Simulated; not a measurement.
# Mg: symmetry broken, then relaxed and further scans, part 2 of 3

Aim: for Mg, disturb the structure and relax it again.

DFT PBE, scalar-relativistic, plane waves, PAW.

## 9. Relaxation of the disturbed structure

input.yaml reads:

```yaml
crystal:
  lattice:
    - [0.0223209041, 2.3746777555, 2.4051053584]
    - [2.2190311041, 0.1433139389, 2.2841123236]
    - [2.2589931783, 2.2936467949, 0.1033518647]
  atoms:
    - { symbol: Mg, position: [0.0, 0.0, 0.0] }
basis:
  ecutwfc: 420
kpoints:
  mp_grid: { grid: [14, 14, 14] }
hamiltonian:
  xc: pbe
scf:
  occupations: { method: gaussian, width: 0.15 }
output:
  forces: true
  stress: true
  eigenvalues: true
  write_density: true
  write_potential: true
  elf: true
  volumetric_format: npy
relax:
  adjacent_minimum: "off"
  f_tol: 0.01
  max_steps: 80
  cell: { stress_tol: 0.1 }
```

Run with:

```console
> dft run input.yaml --threads 1 --pin off --max-ram 2560MiB --backend cpu --events-out ev --progress --plain --runs-dir out
```

Output:

```text
Warning: RAYON_NUM_THREADS=1 ignored (pool sized by the plan → 1); use --threads N
Engine: dft, aarch64-unknown-linux-gnu
Pseudopotentials: kind: paw
Pseudopotential: Mg, paw, valence charge 10, recommended cutoff 420 eV (normal), Mg.paw
Functional definition: PBE
  parameter kappa = 0.804
  parameter beta = 0.06672455060314922
  exchange = pbe_x(kappa = kappa, mu = beta*pi^2/3)
  correlation = pbe_c(beta = beta)
Crystal: 1 atoms, lattice volume = 23.054 Å³
Basis set: ecut = 420 eV, 459 PW (Γ), exchange–correlation on 48×48×48 points (8 copies of the dense FFT grid, shifted against one another)
Bands: 9, of which v1, the nominal top of the filled ones, is band 5 counted from 1 (4 counted from 0)
Symmetry: 2 space group operations
Space group: P-1 (ITA 2), of the structure as read, at distance tolerance 2.8e-5 Å
k-points: 1376 of 2744
Non-local potential: Mg, projectors of the file, l = 0: 3, l = 1: 2, l = 2: 1
PAW form: soft (Blöchl's): semilocal exchange-correlation on the pseudo side does not see the compensation charge
PAW one-centre angular grid: Mg, 110 points (default); XC on 64 Gauss nodes
Initial density: superposition of atomic densities (neutral atoms: chi_scale 0, normalization atom), corrected by the library's trained network
Initial wavefunctions: pseudopotential atomic-orbital guess
Functional: x = pbe(κ = 0.804, μ = 0.2195149727645171), c = pbe(β = 0.06672455060314922)
SCF iter   1: F=—  HF=-1923.776209 eV  |F-HF|=—  |Δ(HF+E_count)|=         —  Δρ=4.21e-4  dr2=1.80e-5  ethr=1.77e-3  ⟨swp⟩=5.2  Hψ=85027  notcnv=0
preconditioner: auto → none  [metal: Δε(μ)=0.003 eV  Ē_g=9.869 eV  σ=0.150 eV  W_gap=0.01  n_scr=4 (ndim 8)  ℏωp=10.9 eV  f_vac=0.000  D(μ)=0.41/eV (n_scr^D=0)  sad-step TF]
SCF iter   2: F=—  HF=-1923.776337 eV  |F-HF|=—  |Δ(HF+E_count)|=   1.28e-4  Δρ=2.90e-4  dr2=1.02e-5  ethr=1.80e-7  ⟨swp⟩=2.9  Hψ=31529  notcnv=0
SCF iter   3: F=—  HF=-1923.776346 eV  |F-HF|=—  |Δ(HF+E_count)|=   9.21e-6  Δρ=8.06e-5  dr2=8.91e-7  ethr=1.02e-7  ⟨swp⟩=2.0  Hψ=14181  notcnv=0
iter 4 did not close the SCF: its close was put off for the readings that it lacked (scf_convergence_deferred on its scf_iter line)
SCF iter   4: F=-1923.776347 eV  HF=-1923.776347 eV  |F-HF|=1.02e-8  |Δ(HF+E_count)|=   1.08e-6  Δρ=1.03e-5  dr2=2.01e-8  ethr=8.91e-9  ⟨swp⟩=1.9  Hψ=13772  notcnv=0
iter 5 did not close the SCF: its close was put off for the readings that it lacked (scf_convergence_deferred on its scf_iter line)
SCF iter   5: F=-1923.776347 eV  HF=-1923.776347 eV  |F-HF|=3.21e-9  |Δ(HF+E_count)|=   5.30e-9  Δρ=5.09e-6  dr2=3.98e-9  ethr=2.01e-10  ⟨swp⟩=1.0  Hψ=12368  notcnv=0
SCF iter   6: F=-1923.776347 eV  HF=-1923.776347 eV  |F-HF|=2.07e-10  |Δ(HF+E_count)|=   1.94e-9  Δρ=1.27e-6  dr2=2.62e-10  ethr=3.98e-11  ⟨swp⟩=4.3  Hψ=54345  notcnv=0
SCF 1 converged in 6 iterations: F = -1923.776347 eV  dr2 = 2.62e-10
relax step   1: F+E_penalty+E_count = -1923.77634694 eV  Δ(F+E_penalty+E_count) = +0.000e0 eV  max|allowed force component| = 0.000e0 eV/Å  Δτ_max = 0.0000 Å  P = +0.447 GPa  Ω = 23.054 Å³  (6 SCF iters, dr2 threshold 1.00e-7 eV, accepted)
Crystal: 1 atoms, lattice volume = 23.204 Å³
Basis set: ecut = 420 eV, 457 PW (Γ), exchange–correlation on 48×48×48 points (8 copies of the dense FFT grid, shifted against one another)
Initial density: handed on by an earlier stage of this run
Initial wavefunctions: those handed on with the density
iter 1 solved again at ethr=1.16e-6 eV; its pass at ethr=3.10e-3 eV (dr2=1.16e-4 eV) is discarded
SCF iter   1: F=—  HF=-1923.788177 eV  |F-HF|=—  |Δ(HF+E_count)|=         —  Δρ=5.91e-4  dr2=1.16e-4  ethr=1.16e-6  ⟨swp⟩=2.1  Hψ=124931  notcnv=0
preconditioner: auto → none  [metal: Δε(μ)=0.010 eV  Ē_g=9.825 eV  σ=0.150 eV  W_gap=0.04  n_scr=4 (ndim 8)  ℏωp=10.9 eV  f_vac=0.000  D(μ)=0.46/eV (n_scr^D=0)]
SCF iter   2: F=—  HF=-1923.788149 eV  |F-HF|=—  |Δ(HF+E_count)|=   2.83e-5  Δρ=2.63e-4  dr2=2.23e-5  ethr=1.16e-6  ⟨swp⟩=1.0  Hψ=12384  notcnv=0
SCF iter   3: F=—  HF=-1923.788139 eV  |F-HF|=—  |Δ(HF+E_count)|=   9.27e-6  Δρ=9.30e-6  dr2=8.69e-9  ethr=1.00e-9  ⟨swp⟩=8.6  Hψ=90496  notcnv=0
SCF iter   4: F=-1923.788139 eV  HF=-1923.788139 eV  |F-HF|=3.21e-11  |Δ(HF+E_count)|=   3.34e-9  Δρ=2.09e-6  dr2=4.98e-10  ethr=8.69e-11  ⟨swp⟩=4.9  Hψ=59475  notcnv=0
SCF 2 converged in 4 iterations: F = -1923.788139 eV  dr2 = 4.98e-10
relax step   2: F+E_penalty+E_count = -1923.78813941 eV  Δ(F+E_penalty+E_count) = -1.179e-2 eV  max|allowed force component| = 0.000e0 eV/Å  Δτ_max = 0.0000 Å  P = +0.015 GPa  Ω = 23.204 Å³  energy of the carried Pulay correction = -1.365e-6 eV  (4 SCF iters, dr2 threshold 1.00e-7 eV, accepted)
Crystal: 1 atoms, lattice volume = 22.770 Å³
Basis set: ecut = 420 eV, 439 PW (Γ), exchange–correlation on 48×48×48 points (8 copies of the dense FFT grid, shifted against one another)
iter 1 solved again at ethr=4.13e-6 eV; its pass at ethr=3.10e-3 eV (dr2=4.13e-4 eV) is discarded
SCF iter   1: F=—  HF=-1923.793928 eV  |F-HF|=—  |Δ(HF+E_count)|=         —  Δρ=1.15e-3  dr2=4.21e-4  ethr=4.13e-6  ⟨swp⟩=2.4  Hψ=125003  notcnv=0
preconditioner: auto → none  [metal: Δε(μ)=0.005 eV  Ē_g=9.946 eV  σ=0.150 eV  W_gap=0.02  n_scr=0 (ndim 8)  ℏωp=11.0 eV  f_vac=0.000  D(μ)=0.35/eV (n_scr^D=0)]
SCF iter   2: F=—  HF=-1923.793836 eV  |F-HF|=—  |Δ(HF+E_count)|=   9.24e-5  Δρ=5.19e-4  dr2=8.27e-5  ethr=4.13e-6  ⟨swp⟩=1.0  Hψ=12384  notcnv=0
SCF iter   3: F=—  HF=-1923.793810 eV  |F-HF|=—  |Δ(HF+E_count)|=   2.52e-5  Δρ=2.09e-5  dr2=6.86e-8  ethr=1.00e-9  ⟨swp⟩=8.9  Hψ=96273  notcnv=0
SCF iter   4: F=-1923.793810 eV  HF=-1923.793810 eV  |F-HF|=2.50e-9  |Δ(HF+E_count)|=   2.75e-8  Δρ=4.44e-6  dr2=2.63e-9  ethr=6.86e-10  ⟨swp⟩=5.0  Hψ=59712  notcnv=0
SCF 3 converged in 4 iterations: F = -1923.793810 eV  dr2 = 2.63e-9
relax step   3: F+E_penalty+E_count = -1923.79381048 eV  Δ(F+E_penalty+E_count) = -5.671e-3 eV  max|allowed force component| = 0.000e0 eV/Å  Δτ_max = 0.0000 Å  P = +0.636 GPa  Ω = 22.770 Å³  energy of the carried Pulay correction = +9.766e-6 eV  (4 SCF iters, dr2 threshold 1.00e-7 eV, accepted)
Crystal: 1 atoms, lattice volume = 23.152 Å³
iter 1 solved again at ethr=5.17e-7 eV; its pass at ethr=3.10e-3 eV (dr2=5.17e-5 eV) is discarded
SCF iter   1: F=—  HF=-1923.796106 eV  |F-HF|=—  |Δ(HF+E_count)|=         —  Δρ=4.03e-4  dr2=5.14e-5  ethr=5.17e-7  ⟨swp⟩=2.2  Hψ=122131  notcnv=0
preconditioner: auto → none  [metal: Δε(μ)=0.061 eV  Ē_g=9.840 eV  σ=0.150 eV  W_gap=0.22  n_scr=0 (ndim 8)  ℏωp=10.9 eV  f_vac=0.000  D(μ)=0.30/eV (n_scr^D=0)]
SCF iter   2: F=—  HF=-1923.796086 eV  |F-HF|=—  |Δ(HF+E_count)|=   2.01e-5  Δρ=1.87e-4  dr2=1.07e-5  ethr=5.14e-7  ⟨swp⟩=1.0  Hψ=12384  notcnv=0
SCF iter   3: F=-1923.796081 eV  HF=-1923.796081 eV  |F-HF|=1.07e-9  |Δ(HF+E_count)|=   4.55e-6  Δρ=8.60e-6  dr2=1.40e-8  ethr=1.00e-9  ⟨swp⟩=8.5  Hψ=91185  notcnv=0
SCF 4 converged in 3 iterations: F = -1923.796081 eV  dr2 = 1.40e-8
relax step   4: F+E_penalty+E_count = -1923.79608130 eV  Δ(F+E_penalty+E_count) = -2.271e-3 eV  max|allowed force component| = 0.000e0 eV/Å  Δτ_max = 0.0000 Å  P = +0.022 GPa  Ω = 23.152 Å³  energy of the carried Pulay correction = +1.824e-6 eV  (3 SCF iters, dr2 threshold 1.00e-7 eV, accepted)
Crystal: 1 atoms, lattice volume = 23.164 Å³
iter 1 solved again at ethr=5.23e-8 eV; its pass at ethr=3.10e-3 eV (dr2=5.23e-6 eV) is discarded
SCF iter   1: F=—  HF=-1923.796142 eV  |F-HF|=—  |Δ(HF+E_count)|=         —  Δρ=1.22e-4  dr2=4.07e-6  ethr=5.23e-8  ⟨swp⟩=2.2  Hψ=112362  notcnv=0
preconditioner: auto → none  [metal: Δε(μ)=0.089 eV  Ē_g=9.836 eV  σ=0.150 eV  W_gap=0.32  n_scr=0 (ndim 8)  ℏωp=10.9 eV  f_vac=0.000  D(μ)=0.30/eV (n_scr^D=0)]
SCF iter   2: F=—  HF=-1923.796139 eV  |F-HF|=—  |Δ(HF+E_count)|=   2.85e-6  Δρ=6.13e-5  dr2=1.01e-6  ethr=4.07e-8  ⟨swp⟩=1.0  Hψ=12384  notcnv=0
SCF iter   3: F=-1923.796139 eV  HF=-1923.796139 eV  |F-HF|=2.28e-10  |Δ(HF+E_count)|=   1.64e-7  Δρ=1.86e-6  dr2=6.24e-10  ethr=6.29e-10  ⟨swp⟩=6.5  Hψ=62822  notcnv=0
SCF 5 converged in 3 iterations: F = -1923.796139 eV  dr2 = 6.24e-10
relax step   5: F+E_penalty+E_count = -1923.79613938 eV  Δ(F+E_penalty+E_count) = -5.808e-5 eV  max|allowed force component| = 0.000e0 eV/Å  Δτ_max = 0.0000 Å  P = +0.004 GPa  Ω = 23.164 Å³  energy of the carried Pulay correction = +1.790e-6 eV  (3 SCF iters, dr2 threshold 6.29e-8 eV, accepted)
Initial wavefunctions: pseudopotential atomic-orbital guess (no wavefunctions were taken with the density)
iter 1 solved again at ethr=1.67e-8 eV; its pass at ethr=3.10e-3 eV (dr2=1.67e-6 eV) is discarded
SCF iter   1: F=—  HF=-1923.796140 eV  |F-HF|=—  |Δ(HF+E_count)|=         —  Δρ=6.82e-5  dr2=2.85e-8  ethr=1.67e-8  ⟨swp⟩=3.7  Hψ=122849  notcnv=0
SCF iter   2: F=—  HF=-1923.796139 eV  |F-HF|=—  |Δ(HF+E_count)|=   9.29e-7  Δρ=3.41e-5  dr2=7.05e-9  ethr=2.85e-10  ⟨swp⟩=2.4  Hψ=16216  notcnv=0
SCF iter   3: F=-1923.796140 eV  HF=-1923.796140 eV  |F-HF|=8.92e-10  |Δ(HF+E_count)|=   9.28e-7  Δρ=1.17e-6  dr2=3.37e-11  ethr=1.00e-12  ⟨swp⟩=5.5  Hψ=67891  notcnv=0
SCF 6 converged in 3 iterations: F = -1923.796140 eV  dr2 = 3.37e-11
relax step   6: F+E_penalty+E_count = -1923.79614000 eV  Δ(F+E_penalty+E_count) = -6.277e-7 eV  max|allowed force component| = 0.000e0 eV/Å  Δτ_max = 0.0000 Å  P = +0.005 GPa  Ω = 23.164 Å³  stress off target by 3.18e-2 GPa  SCF on the basis re-selected at this cell (its energy is not comparable with the rows above)  (3 SCF iters)
basis re-selected at this cell: Δ(F+E_penalty+E_count) = -6.277e-7 eV, ΔP = +0.001 GPa vs the last step (what re-selecting the basis moved, of the pressure what is left beyond the Pulay correction that the steps carried, after the strain that the cell walked since its last selection, with what the two solves' SCF thresholds leave and, on support functions, any second-order correction that the steps lacked; it is no measure of the basis error at this ecutwfc). This SCF's stress stands 3.18e-2 GPa from its target on what of the cell is left free (relax.cell.stress_tol is 1.00e-1 GPa) and its largest allowed force component is 0.00e0 eV/Å (relax.f_tol is 1.00e-2 eV/Å): within both
SCF converged after 3 iterations
Free energy (F): -1923.796140 eV
Harris-Foulkes:  -1923.796140 eV  (|F-HF|=8.92e-10)
Internal energy: -1923.792808 eV  (E = F + TS)
E sigma→0 (E₀):  -1923.794474 eV
Entropy (-TS):   -0.003332 eV (-3.332 meV/atom)
Fermi energy:    5.557465 eV
--- Per-component energies (eV) ---
  E_band       = -358.184993
  E_kinetic    = 74.777299
  E_local      = -1624.014121  (includes V_loc(G=0)·N_el)
  E_nonlocal   = 95.751261
  E_hartree    = 580.138108
  E_xc         = -28.375772
  E_vxc        = -36.604330  (∫ρ·V_xc dr)
  E_paw        = -292.570467  (= ΣΔE_a)
  E_vpaw       = -28.371234  (= ΣTr[D̂ρ^β])
  E_aug_tail   = -0.000004  (compensation charges beyond the density's cutoff)
  E_ewald      = -729.499113
  E_smearing   = -0.003332  (= −TS)
  E_closure    = -0.000000  (closes the sum)
  Σ components = -1923.796140   (vs F -1923.796140, Δ=0.00e0)
--- Forces (eV/Å), atoms counted from 1 ---
  atom   1  Mg     0.00000000     0.00000000     0.00000000
  max |Σ_I F_I| component: 0.00e0 eV/Å
--- Stress (GPa, compression-positive) ---
       -0.018820      -0.000079       0.001852
       -0.000079       0.011683       0.014096
        0.001852       0.014096       0.021846
  P = ⅓ Tr σ = 0.0049 GPa (0.049 kbar)
--- Band table (eV; the first three rows and the last of 1376) ---
  k-point 0: bands = ["-70.4247", "-37.1630", "-37.1629", "-37.1629", "-1.3160", "17.8479", "17.8510", "17.8606", "19.7544"]
  k-point 1: bands = ["-70.4246", "-37.1645", "-37.1632", "-37.1632", "-1.2028", "16.1750", "17.5908", "17.6029", "19.7667"]
  k-point 2: bands = ["-70.4242", "-37.1688", "-37.1638", "-37.1638", "-0.8643", "13.8375", "17.1550", "17.1689", "19.4432"]
  k-point 1375: bands = ["-70.4220", "-37.1937", "-37.1675", "-37.1675", "3.8846", "4.2824", "16.7622", "16.7782", "17.5558"]
--- Relaxed structure (5 steps of the walk, 5 accepted, 1 SCFs on fresh bases) ---
  F+E_penalty+E_count = -1923.79614000 eV   max|allowed force component| = 0.000e0 eV/Å   (the final SCF, on the basis selected at the relaxed cell)
  cell:  # Å, volume = 23.1638 Å³
    - [-4.2316401798195985e-5, 2.2616678683359295, 2.260940556485518]
    - [2.264101664730565, -0.0003992312452489738, 2.2613096959390524]
    - [2.2641734993803224, 2.2620464710232353, -0.0004680663260708262]
  atoms:
    - { symbol: Mg, position: [0.0, 0.0, 0.0] }
```

It took 87 s on 1 thread of Arm Neoverse V2, shared host; peak memory 0.61 GiB.

The steps of the relaxation:

| step | E - E(step 1) (eV/cell) | largest force component (eV/Å) | pressure (GPa) | volume (Å³) |
| --- | --- | --- | --- | --- |
| 1 | 0.0000 | 0.0000 | 0.45 | 23.05 |
| 2 | -0.0118 | 0.0000 | 0.02 | 23.20 |
| 3 | -0.0175 | 0.0000 | 0.64 | 22.77 |
| 4 | -0.0197 | 0.0000 | 0.02 | 23.15 |
| 5 | -0.0198 | 0.0000 | 0.00 | 23.16 |
| 6 | -0.0198 | 0.0000 | 0.00 | 23.16 |

Step 1 is the start. Step 6 repeats the geometry before it on a plane-wave basis chosen anew for that cell, so its energy need not be comparable with the rows above.

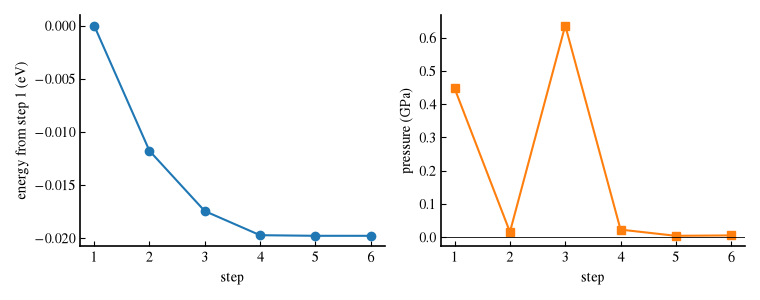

Energy and pressure along the relaxation.

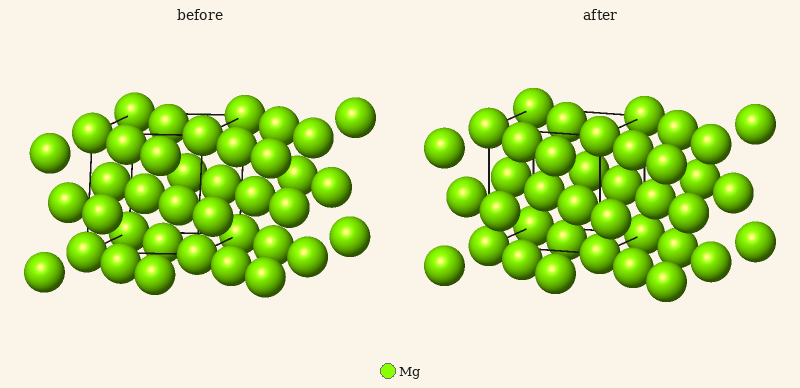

The structure before (left) and after (right) the relaxation, drawn at the same scale.

|  | before | after | change |
| --- | --- | --- | --- |
| a (Å) | 3.380 | 3.198 | -5.4 % |
| b (Å) | 3.188 | 3.200 | +0.4 % |
| c (Å) | 3.221 | 3.201 | -0.6 % |
| α (°) | 57.10 | 59.98 | +5.0 % |
| β (°) | 58.15 | 60.02 | +3.2 % |
| γ (°) | 56.90 | 60.03 | +5.5 % |
| volume (Å³/atom) | 23.05 | 23.16 | +0.5 % |
| shortest distance (Å) | 3.063 | 3.198 | +4.4 % |
| space group (0.01 Å) | P-1 | Fm-3m | changed |

The maps below are laid out on this run's own conventional cell (a, b, c = 4.528, 4.524, 4.523 Å).

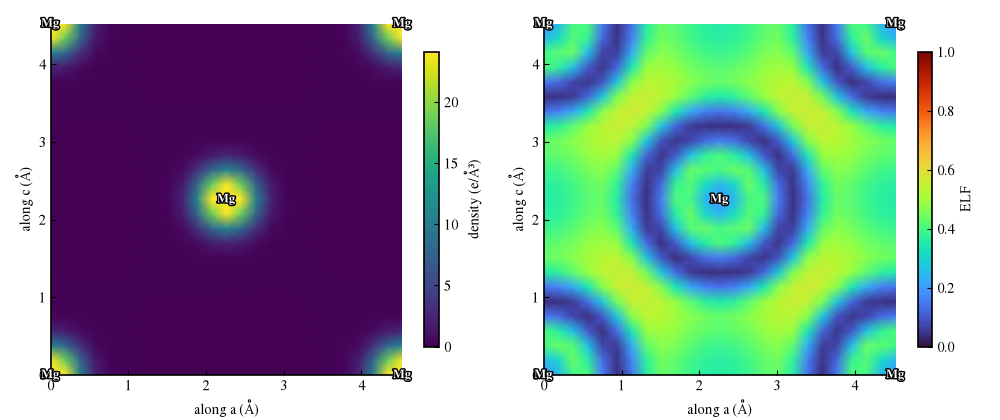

Density (left) and ELF (right) in a lattice plane of the grid's cell (edges 4.53 and 4.52 Å, at 0.000 of the third edge), which holds Mg. Only atoms in the plane are labelled; the density scale stops at 24.10 e/Å³. Both are smooth fields of the valence electrons: close to the nuclei they are not physical.

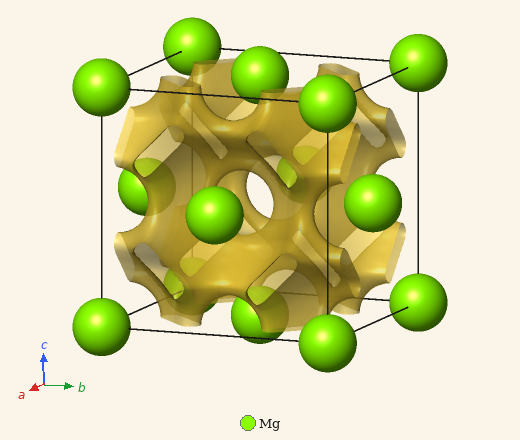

Surface of ELF = 0.51, drawn in one cell.

The highest ELF values outside the cores: 0.62 between the atoms, 2.0 Å from Mg; 0.57 on the Mg–Mg line, 1.6 Å from Mg.

## 10. Zero of the scan

input.yaml reads:

```yaml
crystal:
  lattice:
    - [0.0, -2.2610966345, -2.2610966345]
    - [-2.2610966345, 0.0, -2.2610966345]
    - [2.2610966345, 2.2610966345, -4.5221932689]
  atoms:
    - { symbol: Mg, position: [0.5, 0.5, 0.5] }
    - { symbol: Mg, position: [0.0, 0.0, 0.0] }
basis:
  ecutwfc: 420
kpoints:
  mp_grid: { grid: [12, 12, 12] }
hamiltonian:
  xc: pbe
scf:
  occupations: { method: gaussian, width: 0.15 }
output:
  forces: true
  stress: true
  eigenvalues: true
```

Run with:

```console
> dft run input.yaml --threads 1 --pin off --max-ram 2560MiB --backend cpu --events-out ev --progress --plain --runs-dir out
```

Output:

```text
Warning: RAYON_NUM_THREADS=1 ignored (pool sized by the plan → 1); use --threads N
Engine: dft, aarch64-unknown-linux-gnu
Pseudopotentials: kind: paw
Pseudopotential: Mg, paw, valence charge 10, recommended cutoff 420 eV (normal), Mg.paw
Functional definition: PBE
  parameter kappa = 0.804
  parameter beta = 0.06672455060314922
  exchange = pbe_x(kappa = kappa, mu = beta*pi^2/3)
  correlation = pbe_c(beta = beta)
Crystal: 2 atoms, lattice volume = 46.240 Å³
Basis set: ecut = 420 eV, 923 PW (Γ), exchange–correlation on 48×48×80 points (8 copies of the dense FFT grid, shifted against one another)
Bands: 14, of which v1, the nominal top of the filled ones, is band 10 counted from 1 (9 counted from 0)
Symmetry: 24 space group operations
Space group: Fm-3m (ITA 225), of the structure as read, at distance tolerance 3.6e-5 Å
k-points: 189 of 1728
Non-local potential: Mg, projectors of the file, l = 0: 3, l = 1: 2, l = 2: 1
PAW form: soft (Blöchl's): semilocal exchange-correlation on the pseudo side does not see the compensation charge
PAW one-centre angular grid: Mg, 110 points (default); XC on 64 Gauss nodes
Initial density: superposition of atomic densities (neutral atoms: chi_scale 0, normalization atom), corrected by the library's trained network
Initial wavefunctions: pseudopotential atomic-orbital guess
Functional: x = pbe(κ = 0.804, μ = 0.2195149727645171), c = pbe(β = 0.06672455060314922)
SCF iter   1: F=—  HF=-3847.582190 eV  |F-HF|=—  |Δ(HF+E_count)|=         —  Δρ=4.76e-4  dr2=5.48e-5  ethr=1.77e-3  ⟨swp⟩=5.0  Hψ=13002  notcnv=0
preconditioner: auto → none  [metal: Δε(μ)=0.042 eV  Ē_g=6.897 eV  σ=0.150 eV  W_gap=0.16  n_scr=8 (ndim 8)  ℏωp=10.9 eV  f_vac=0.000  D(μ)=0.92/eV (n_scr^D=2)  sad-step TF]
SCF iter   2: F=—  HF=-3847.581827 eV  |F-HF|=—  |Δ(HF+E_count)|=   3.63e-4  Δρ=3.33e-4  dr2=2.84e-5  ethr=2.74e-7  ⟨swp⟩=2.8  Hψ=6237  notcnv=0
SCF iter   3: F=—  HF=-3847.581847 eV  |F-HF|=—  |Δ(HF+E_count)|=   1.97e-5  Δρ=1.01e-4  dr2=2.97e-6  ethr=1.42e-7  ⟨swp⟩=2.9  Hψ=4243  notcnv=0
SCF iter   4: F=—  HF=-3847.581850 eV  |F-HF|=—  |Δ(HF+E_count)|=   3.19e-6  Δρ=2.36e-5  dr2=8.35e-8  ethr=1.48e-8  ⟨swp⟩=2.0  Hψ=3036  notcnv=0
iter 5 did not close the SCF: its close was put off for the readings that it lacked (scf_convergence_deferred on its scf_iter line)
SCF iter   5: F=-3847.581850 eV  HF=-3847.581850 eV  |F-HF|=1.79e-8  |Δ(HF+E_count)|=   1.01e-7  Δρ=7.61e-6  dr2=8.97e-9  ethr=4.17e-10  ⟨swp⟩=2.0  Hψ=4156  notcnv=0
SCF iter   6: F=-3847.581850 eV  HF=-3847.581850 eV  |F-HF|=8.11e-10  |Δ(HF+E_count)|=   1.10e-8  Δρ=1.59e-6  dr2=4.14e-10  ethr=4.48e-11  ⟨swp⟩=2.1  Hψ=7976  notcnv=0
SCF 1 converged in 6 iterations: F = -3847.581850 eV  dr2 = 4.14e-10
SCF converged after 6 iterations
Free energy (F): -3847.581850 eV
Harris-Foulkes:  -3847.581850 eV  (|F-HF|=8.11e-10)
Internal energy: -3847.571471 eV  (E = F + TS)
E sigma→0 (E₀):  -3847.576661 eV
Entropy (-TS):   -0.010379 eV (-5.189 meV/atom)
Fermi energy:    5.548077 eV
--- Per-component energies (eV) ---
  E_band       = -716.106498
  E_kinetic    = 149.586685
  E_local      = -3246.409451  (includes V_loc(G=0)·N_el)
  E_nonlocal   = 191.466416
  E_hartree    = 1159.588525
  E_xc         = -56.762637
  E_vxc        = -73.223115  (∫ρ·V_xc dr)
  E_paw        = -585.121344  (= ΣΔE_a)
  E_vpaw       = -56.702947  (= ΣTr[D̂ρ^β])
  E_aug_tail   = -0.000008  (compensation charges beyond the density's cutoff)
  E_ewald      = -1459.919656
  E_smearing   = -0.010379  (= −TS)
  E_closure    = 0.000000  (closes the sum)
  Σ components = -3847.581850   (vs F -3847.581850, Δ=0.00e0)
--- Forces (eV/Å), atoms counted from 1 ---
  atom   1  Mg     0.00000000     0.00000000    -0.00000000
  atom   2  Mg     0.00000000    -0.00000000     0.00000000
  max |Σ_I F_I| component: 1.51e-30 eV/Å
--- Stress (GPa, compression-positive) ---
       -0.001086       0.043908      -0.043908
        0.043908      -0.001086      -0.043908
       -0.043908      -0.043908      -0.001086
  P = ⅓ Tr σ = -0.0011 GPa (-0.011 kbar)
--- Band table (eV; the first three rows and the last of 189) ---
  k-point 0: bands = ["-70.4122", "-70.4095", "-37.1816", "-37.1547", "-37.1547", "-37.1506", "-37.1501", "-37.1501", "-1.3089", "3.8954", "4.2960", "16.7976", "16.7976", "17.6021"]
  k-point 1: bands = ["-70.4122", "-70.4095", "-37.1811", "-37.1546", "-37.1546", "-37.1511", "-37.1501", "-37.1501", "-1.2703", "3.2291", "5.0287", "16.7531", "16.7531", "17.1225"]
  k-point 2: bands = ["-70.4121", "-70.4097", "-37.1795", "-37.1544", "-37.1544", "-37.1527", "-37.1504", "-37.1504", "-1.1547", "2.4640", "5.9929", "15.8191", "16.6704", "16.6704"]
  k-point 188: bands = ["-70.4088", "-70.4088", "-37.1735", "-37.1735", "-37.1682", "-37.1682", "-37.1588", "-37.1588", "5.1456", "5.1456", "6.3118", "6.3118", "8.8879", "8.8879"]
```

Wall time 3.7 s (1 thread of Arm Neoverse V2, shared host); peak memory 0.36 GiB.

The cell is repeated 2 times, 2 atoms in all. The reference gives a free energy of -3847.5818 eV, pressure 0.00 GPa, largest force 0.000 eV/Å and gap on the mesh none (metal).

(Continued in part 3 of 3.)
